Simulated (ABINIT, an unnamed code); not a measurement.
Two runs on Ca2Sn (Fm-3m).

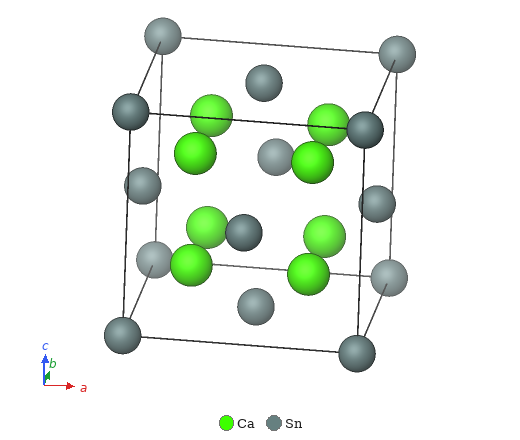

The structure (calcium green, tin teal). Some periodic images of atoms are drawn too.

The structure is cubic, space group Fm-3m (No. 225). The conventional cell has a = 7.561 Å, b = 7.561 Å, c = 7.561 Å, α = 90.00°, β = 90.00°, γ = 90.00°. Nearest to Ca lie 4 Sn at 3.27 Å. Nearest to Sn lie 8 Ca at 3.27 Å. Farther neighbours are not listed.

```yaml
crystal:
  lattice:
    - [0.00000, 3.78053, 3.78053]
    - [3.78053, 0.00000, 3.78053]
    - [3.78053, 3.78053, 0.00000]
  atoms:
    - { symbol: Ca, position: [0.75000, 0.75000, 0.75000] }
    - { symbol: Ca, position: [0.25000, 0.25000, 0.25000] }
    - { symbol: Sn, position: [0.00000, 0.00000, 0.00000] }
```

The cell and positions are those that the Materials Project relaxed with its own functionals (PBE, PBE+U or r2SCAN), kept fixed.

The first (ABINIT, G0W0 on PBEsol, norm-conserving files, 2×2×2 mesh, 88 bands, screening to 114.3 eV, Godby-Needs plasmon pole) moved the gap on the mesh from 0.63 eV to 1.15 eV.

Q: What gap does the second give (unnamed code, G0W0 on PBEsol, PAW, 2×2×2 mesh, 88 bands, screening to 114.29 eV, contour deformation)?

0.71 eV, that is −0.43 eV from the first. The starting gaps already differ by −0.11 eV, and the corrections by −0.33 eV.

The 2×2×2 mesh is coarse for this cell (its supercell is 11 Å along the shortest edge). The RPA ε∞ on it, from the PBEsol start, is 63.86; such meshes misread the long-range screening, most where the gap is narrow.

The RPA ε∞ on this mesh reaches over 25; with a narrow direct gap a coarse mesh can overstate it, and the correction is then too small.

Measured cost of this study's runs, whether or not they are used above (PBEsol, Ca2Sn, 3 atoms), all on 1 thread of Arm Neoverse V1, shared host:

| program | run | k-mesh | cutoff | bands | empty bands | screening cutoff | frequencies | wall time |
| --- | --- | --- | --- | --- | --- | --- | --- | --- |
| unnamed code | G0W0 | 2×2×2 | 420 eV | – | 71 | 114.3 eV | contour deformation | 5.7 s |

Each time is that of one step. Some steps read the files of earlier runs, which need not all be listed here.

[Paths, hosts, dates, memory and timing lines, banners, echoed tables and standing remarks are left out of the program output.]

[Logs are printed without paths, hosts, clocks, repeated set-up lines and the standing remarks that a program may print on its own settings, such as how far it seeks lower states.]

[Runs of the session that timed out or met a known fault of the program may be left out.]

[Hosts, paths, dates, database ids (printed as entryN), source tags and the programs' standing remarks are cut or masked in the printed files.]

[G0W0 gaps are taken among the corrected bands and points alone; a level outside them can change the order at an edge.]

[Where the unnamed code stands beside ABINIT at settings called matched, ABINIT's density can come from a denser mesh and the files from another edition; pairs whose starting gaps differed by over 0.03 eV were left out, so agreement reads better than it is.]
